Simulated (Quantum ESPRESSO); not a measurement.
# Electronic density of states of HgIBr monolayer

HgIBr monolayer; a = 4.363 Å in the plane. An LDA calculation by Quantum ESPRESSO (a plane-wave cutoff of 544 eV and 6 × 6 × 1 k-points). The curves are smoothed (Gaussian, σ = 0.22 eV). Zero is the top of the valence band.

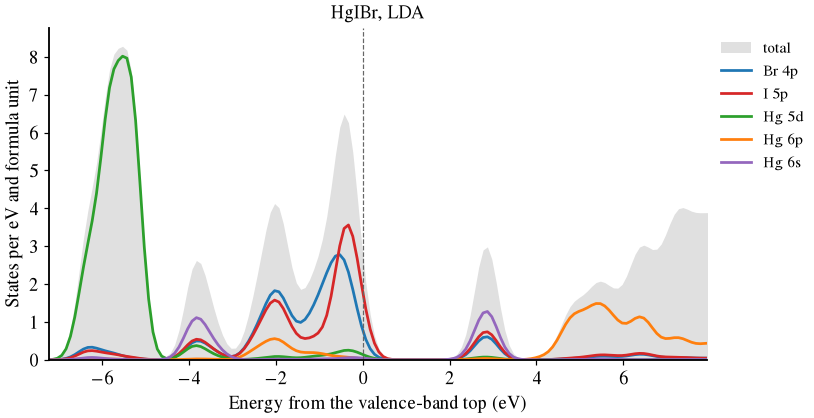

At the top of the valence band, within 1 eV of its edge, the states are a mix of I 5p (50 %) and Br 4p (43 %). A gap of 2.5 eV follows; the lowest empty states (up to 1.5 eV above the edge) are a mix of Hg 6s (43 %), I 5p (25 %) and Br 4p (20 %). Two groups of filled states stand apart in the plot, 0.9 eV from each other: 12 electrons per formula unit between −4.1 and 0.0 eV (Br 4p and I 5p lead) and 10 electrons per formula unit between −6.6 and −5.0 eV (Hg 5d leads).

With LDA, a closed shell like Hg 5d comes out too close to the valence-band top. LDA as a rule gives too small a gap. Spin–orbit coupling is left out; it splits the Hg 5d level in two, over 1 eV apart.

Measured cost of this study's runs, whether or not they are used above (LDA, HgIBr, 3 atoms, k-mesh 6×6×1, cutoff 544.2 eV), all on 8 MPI ranks of Arm Neoverse V2, shared host:

| program | run | wall time |
| --- | --- | --- |
| Quantum ESPRESSO's pw.x | SCF | 23 s |
| Quantum ESPRESSO's projwfc.x | projections | 1.1 s |

Each time is that of one step. Some steps read the files of earlier runs, which need not all be listed here.

[This study's Quantum ESPRESSO runs used version 7.5.]
